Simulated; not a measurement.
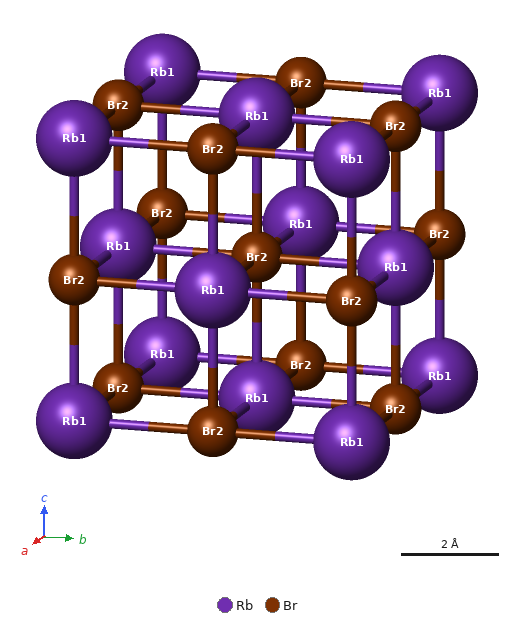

**Figure 1.** The structure as given in the input (ball-and-stick view of the cell 4 times as large as that of the calculation, set on its symmetry axes, seen slightly off an axis; atoms are numbered from 1 in the order of the input). Near neighbours in the crystal (not all of them lie inside the picture): Rb has 6 Br at 3.00 Å; Br has 6 Rb at 3.00 Å.

Geometry relaxation, with input and output: RbBr

The run: geometry relaxation of RbBr (Fm-3m, 2 atoms in the cell). Method and program: DFT PBEsol, scalar-relativistic, plane waves, PAW, no spin polarisation.

The structure derives from an entry of the Crystallography Open Database. Figures and captions count atoms from 1; the log counts them from 0 in places.

## The program's output
```
Engine: dft, aarch64-unknown-linux-gnu
Pseudopotentials: kind: paw
Pseudopotential: Rb, paw, valence charge 9, recommended cutoff 420 eV (normal), Rb.paw
Pseudopotential: Br, paw, valence charge 7, recommended cutoff 420 eV (normal), Br.paw
Functional definition: PBEsol
  exchange = pbesol_x
  correlation = pbesol_c
Crystal: 2 atoms, lattice volume = 54.124 Å³
Basis set: ecut = 420 eV, 1067 PW (Γ), exchange–correlation on 60×60×60 points (8 copies of the dense FFT grid, shifted against one another)
Bands: 12, of which v1, the nominal top of the filled ones, is band 8 counted from 1 (7 counted from 0)
Symmetry: 48 space group operations
Space group: Fm-3m (ITA 225), of the structure as read, at distance tolerance 3.8e-5 Å
k-points: 29 of 512
Non-local potential: Rb, projectors of the file, l = 0: 3, l = 1: 2, l = 2: 2
Non-local potential: Br, projectors of the file, l = 0: 2, l = 1: 2, l = 2: 2
PAW form: soft (Blöchl's): semilocal exchange-correlation on the pseudo side does not see the compensation charge
PAW frozen core: Rb, regenerated for the run's functional, and the local potential with it (the file was generated under x = pbe(κ = 0.804, μ = 0.2195149727645171), c = pbe(β = 0.06672455060314922))
PAW frozen core: Br, regenerated for the run's functional, and the local potential with it (the file was generated under x = pbe(κ = 0.804, μ = 0.2195149727645171), c = pbe(β = 0.06672455060314922))
PAW one-centre angular grid: Rb, 110 points (default); XC on 64 Gauss nodes
PAW one-centre angular grid: Br, 110 points (default); XC on 64 Gauss nodes
Initial density: superposition of atomic densities (neutral atoms: chi_scale 0, normalization atom), corrected by the library's trained network
Initial wavefunctions: pseudopotential atomic-orbital guess
Functional: x = pbesol(κ = 0.804, μ = 0.12345679012345678), c = pbesol(β = 0.046)
SCF iter   1: F=—  HF=-5956.133331 eV  |F-HF|=—  |Δ(HF+E_count)|=         —  Δρ=2.73e-3  dr2=6.77e-3  ethr=1.77e-3  ⟨swp⟩=6.2  Hψ=2095  notcnv=0  defer=56
preconditioner: auto → none  [insulator: Δε(μ)=4.522 eV  Ē_g=14.037 eV  n_scr=14 (ndim 8)  ℏωp=18.9 eV  f_vac=0.009  ε∞_Penn≈2.8]
SCF iter   2: F=—  HF=-5956.131360 eV  |F-HF|=—  |Δ(HF+E_count)|=   1.97e-3  Δρ=9.61e-4  dr2=3.53e-4  ethr=4.23e-5  ⟨swp⟩=2.1  Hψ=824  notcnv=0  defer=56
SCF iter   3: F=—  HF=-5956.131435 eV  |F-HF|=—  |Δ(HF+E_count)|=   7.49e-5  Δρ=4.05e-4  dr2=5.97e-5  ethr=2.21e-6  ⟨swp⟩=2.4  Hψ=559  notcnv=0  defer=56
SCF iter   4: F=—  HF=-5956.131460 eV  |F-HF|=—  |Δ(HF+E_count)|=   2.47e-5  Δρ=5.29e-5  dr2=9.04e-7  ethr=3.73e-7  ⟨swp⟩=2.0  Hψ=551  notcnv=0  defer=49
iter 5 did not close the SCF: its close was put off for the readings that it lacked (scf_convergence_deferred on its scf_iter line)
SCF iter   5: F=-5956.131460 eV  HF=-5956.131460 eV  |F-HF|=1.22e-8  |Δ(HF+E_count)|=   7.81e-7  Δρ=6.43e-6  dr2=7.11e-9  ethr=5.65e-9  ⟨swp⟩=2.8  Hψ=589  notcnv=0  defer=49
SCF iter   6: F=-5956.131460 eV  HF=-5956.131460 eV  |F-HF|=2.73e-11  |Δ(HF+E_count)|=   1.42e-8  Δρ=5.55e-7  dr2=8.44e-11  ethr=4.45e-11  ⟨swp⟩=6.9  Hψ=2166  notcnv=0
SCF 1 converged in 6 iterations: F = -5956.131460 eV  dr2 = 8.44e-11
  greatest PAW one-centre occupation: 0.974 electrons in one spin orbital (limit 2), on the Rb atom at site 0 (counted from 0), in its partial waves of l = 0
relax step   1: F+E_penalty+E_count = -5956.13146048 eV  Δ(F+E_penalty+E_count) = +0.000e0 eV  max|allowed force component| = 7.609e-30 eV/Å  Δτ_max = 0.0000 Å  P = +14.999 GPa  Ω = 54.124 Å³  (6 SCF iters, dr2 threshold 1.00e-7 eV, accepted)
Initial density: handed on by an earlier stage of this run
Initial wavefunctions: pseudopotential atomic-orbital guess (no wavefunctions were taken with the density)
iter 1 solved again at ethr=4.49e-8 eV; its pass at ethr=3.10e-3 eV (dr2=7.19e-6 eV) is discarded
SCF iter   1: F=—  HF=-5956.131462 eV  |F-HF|=—  |Δ(HF+E_count)|=         —  Δρ=1.62e-6  dr2=5.70e-10  ethr=4.49e-8  ⟨swp⟩=4.4  Hψ=3330  notcnv=0  defer=56
eigensolver tolerance schedule: the retry pair's looser diagonalisation over-reported the residual by 12609.91 of it (diagonalisation noise at 0.22 of the residual, at the tolerance the schedule requests for it); recorded, not acted on — ethr = c·dr2/N_el stays at c = 1.0e-1
preconditioner: auto → none  [insulator: Δε(μ)=4.578 eV  Ē_g=14.054 eV  n_scr=14 (ndim 8)  ℏωp=18.9 eV  f_vac=0.005  ε∞_Penn≈2.8]
SCF iter   2: F=—  HF=-5956.131460 eV  |F-HF|=—  |Δ(HF+E_count)|=   1.68e-6  Δρ=5.10e-7  dr2=1.09e-10  ethr=3.56e-12  ⟨swp⟩=4.2  Hψ=948  notcnv=0  defer=54
SCF iter   3: F=—  HF=-5956.131460 eV  |F-HF|=—  |Δ(HF+E_count)|=  2.73e-11  Δρ=2.83e-7  dr2=2.13e-11  ethr=1.00e-12  ⟨swp⟩=2.0  Hψ=519  notcnv=0  defer=54
SCF iter   4: F=-5956.131460 eV  HF=-5956.131460 eV  |F-HF|=9.09e-13  |Δ(HF+E_count)|=  4.55e-12  Δρ=8.37e-8  dr2=1.73e-12  ethr=1.00e-12  ⟨swp⟩=9.4  Hψ=2542  notcnv=0
SCF 2 converged in 4 iterations: F = -5956.131460 eV  dr2 = 1.73e-12
relax step   2: F+E_penalty+E_count = -5956.13146048 eV  Δ(F+E_penalty+E_count) = -1.182e-11 eV  max|allowed force component| = 5.916e-30 eV/Å  Δτ_max = 0.0000 Å  P = +14.999 GPa  Ω = 54.124 Å³  stress off target by 7.54e-4 GPa  SCF on the basis re-selected at this cell (its energy is not comparable with the rows above)  (4 SCF iters)
```

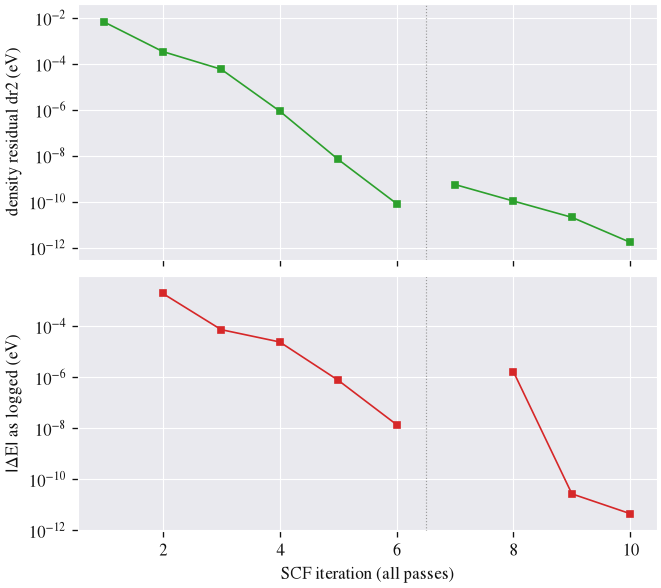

**Figure 2.** Convergence of the self-consistent field: density residual dr2 and size of the energy change against the SCF iteration. The dotted lines part the SCF passes of the relaxation: geometry steps, rejected trials and re-solves on a re-selected basis. The passes take 6 and 4 iterations.

```
basis re-selected at this cell: Δ(F+E_penalty+E_count) = -1.182e-11 eV, ΔP = +0.000 GPa vs the last step (what re-selecting the basis moved, of the pressure what is left beyond the Pulay correction that the steps carried, after the strain that the cell walked since its last selection, with what the two solves' SCF thresholds leave and, on support functions, any second-order correction that the steps lacked; it is no measure of the basis error at this ecutwfc). This SCF's stress stands 7.54e-4 GPa from its target on what of the cell is left free (relax.cell.stress_tol is 2.00e-2 GPa) and its largest allowed force component is 5.92e-30 eV/Å (relax.f_tol is 1.00e-3 eV/Å): within both
SCF converged after 4 iterations
Free energy (F): -5956.131460 eV
Harris-Foulkes:  -5956.131460 eV  (|F-HF|=9.09e-13)
Internal energy: -5956.131460 eV  (E = F + TS)
E sigma→0 (E₀):  -5956.131460 eV
Fermi energy:    4.627391 eV
--- Per-component energies (eV) ---
  E_band       = -52.265731
  E_kinetic    = 334.962119
  E_local      = -644.730411  (includes V_loc(G=0)·N_el)
  E_nonlocal   = 247.033711
  E_hartree    = 153.060686
  E_xc         = -395.115098
  E_vxc        = -245.759313  (∫ρ·V_xc dr)
  E_paw        = -4772.245363  (= ΣΔE_a)
  E_vpaw       = -49.893204  (= ΣTr[D̂ρ^β])
  E_aug_tail   = -0.000002  (compensation charges beyond the density's cutoff)
  E_ewald      = -879.313043
  E_core_change = 0.215941  (= ΣΔE_core)
  E_smearing   = -0.000000  (= −TS)
  E_closure    = 0.000000  (closes the sum)
  Σ components = -5956.131460   (vs F -5956.131460, Δ=0.00e0)
--- Forces (eV/Å), atoms counted from 1 ---
  atom   1  Rb    -0.00000000     0.00000000     0.00000000
  atom   2  Br     0.00000000     0.00000000     0.00000000
  max |Σ_I F_I| component: 9.20e-30 eV/Å
--- Stress (GPa, compression-positive) ---
       14.999246      -0.000000      -0.000000
       -0.000000      14.999246      -0.000000
        0.000000      -0.000000      14.999246
  P = ⅓ Tr σ = 14.9992 GPa (149.992 kbar)
--- Band table (eV; the first three rows and the last of 29) ---
  k-point 0: bands = ["-19.2295", "-8.1513", "-3.3363", "-3.3363", "-3.3363", "4.6274", "4.6274", "4.6274", "10.0353", "11.5291", "11.5291", "11.5291"]
  k-point 1: bands = ["-19.2181", "-8.2019", "-3.3366", "-3.3366", "-3.2831", "4.2460", "4.4622", "4.4622", "10.6075", "11.4726", "11.8041", "11.8041"]
  k-point 2: bands = ["-19.1903", "-8.3211", "-3.3370", "-3.3370", "-3.1552", "3.5038", "4.1030", "4.1030", "11.2790", "12.2090", "12.5960", "12.5960"]
  k-point 28: bands = ["-19.1296", "-8.2102", "-3.9097", "-3.9097", "-3.1761", "3.5177", "4.3348", "4.3348", "11.6494", "11.6494", "14.3153", "14.8028"]
--- Relaxed structure (1 steps of the walk, 1 accepted, 1 SCFs on fresh bases) ---
  F+E_penalty+E_count = -5956.13146048 eV   max|allowed force component| = 5.916e-30 eV/Å   (the final SCF, on the basis selected at the relaxed cell)
  cell:  # Å, volume = 54.1238 Å³
    - [0.0, 3.0022906077, 3.0022906077]
    - [3.0022906077, 0.0, 3.0022906077]
    - [3.0022906077, 3.0022906077, 0.0]
  atoms:
    - { symbol: Rb, position: [0.0, 0.0, 0.0] }
    - { symbol: Br, position: [0.5, 0.5, 0.5] }
```

## Trajectory as extended XYZ (Å, eV, eV/Å), 2 frames, from step=1 to step=2
```
2
Lattice="0.0000 3.0023 3.0023 3.0023 0.0000 3.0023 3.0023 3.0023 0.0000" Properties=species:S:1:pos:R:3:forces:R:3 step=1 energy=-5956.13146 pressure_GPa=15.00
Rb    0.0000    0.0000    0.0000    0.0000   0.0000   0.0000
Br    3.0023    3.0023    3.0023    0.0000   0.0000   0.0000
2
Lattice="0.0000 3.0023 3.0023 3.0023 0.0000 3.0023 3.0023 3.0023 0.0000" Properties=species:S:1:pos:R:3:forces:R:3 step=2 energy=-5956.13146 pressure_GPa=15.00
Rb    0.0000    0.0000    0.0000    0.0000   0.0000   0.0000
Br    3.0023    3.0023    3.0023    0.0000   0.0000   0.0000
```

This output came from the following input.

## Input
```yaml
crystal:
  lattice:
    - [0.0, 3.0022906077, 3.0022906077]
    - [3.0022906077, 0.0, 3.0022906077]
    - [3.0022906077, 3.0022906077, 0.0]
  atoms:
    - { symbol: Rb, position: [0.0, 0.0, 0.0] }
    - { symbol: Br, position: [0.5, 0.5, 0.5] }
basis:
  ecutwfc: 420
kpoints:
  mp_grid: { grid: [8, 8, 8] }
hamiltonian:
  xc: pbesol
scf:
  occupations: { method: fixed }
output:
  forces: true
  stress: true
  eigenvalues: true
relax:
  adjacent_minimum: "off"
  f_tol: 0.001
  max_steps: 60
  cell: { stress_tol: 0.02, p_target: 15.0 }
```

Command:
```bash
dft run input.yaml --threads 2 --pin off --max-ram 5120MiB --backend cpu --events-out ev --progress --plain --runs-dir out
```

## Results in brief

| quantity | value |
| --- | --- |
| outcome | converged |
| space group (tolerance 0.01 Å) | Fm-3m (225) |
| electrons treated | 16 |
| free energy | −5956.1315 eV |
| Fermi energy | 4.627 eV |
| gap on the k-point mesh | 4.58 eV |
| pressure | 15.00 GPa |
| final volume | 54.12 Å³ |
| largest force (length of the vector) at the end | under 0.001 eV/Å |
| final cell | a = 4.246 Å, b = 4.246 Å, c = 4.246 Å, α = 60.00°, β = 60.00°, γ = 60.00° |
| hardware | 2 threads of Arm Neoverse V2, 112 GiB of memory available, shared host |
| wall time | 1.5 s (CPU time 2.7 s) |
| peak memory | 0.3 GiB |

## Notes

The cell was relaxed to the target pressure of the input; what is minimised is then the enthalpy E + pV.
